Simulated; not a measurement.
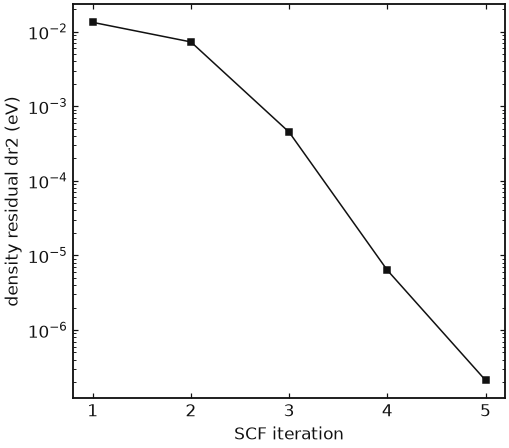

The plot shows the SCF iterations of a calculation: density residual dr2.

Sb (1 atom in the cell), run with an electronic-structure code.

```
crystal:
  lattice:
    - [3.2015837161, 0.0, 0.0]
    - [0.0, 3.2015837161, 0.0]
    - [0.0, 0.0, 3.2015837161]
  atoms:
    - { symbol: Sb, position: [0.0, 0.0, 0.0] }
  symmetry: { detect: false }
kpoints:
  mp_grid: { grid: [13, 13, 13] }
scf:
  occupations: { method: fermi_dirac, width: 0.05 }
  algorithm: density_mixing
hamiltonian:
  xc: lda
  pseudopotentials: { kind: all_electron, lapw: { basis_error: 0.001 } }
output:
  forces: true
  stress: true
  eigenvalues: true
basis:
  xc_grid: 1
```

Run as:
```bash
dft run input.yaml --threads 1 --pin off --max-ram 2048MiB --backend cpu --events-out ev --progress --plain --runs-dir out
```

**How did this run end?**

It was still iterating, at step 5, when the time limit ended it. The residual is still falling at the last step (down to 2.1 × 10⁻⁷).

Timing: the run behind this was stopped at its time limit after 2.2 min of wall time on one thread of AMD EPYC 7R43 (Zen 3), with a peak memory of 0.86 GiB. The host was shared with other jobs. The program was a development build.
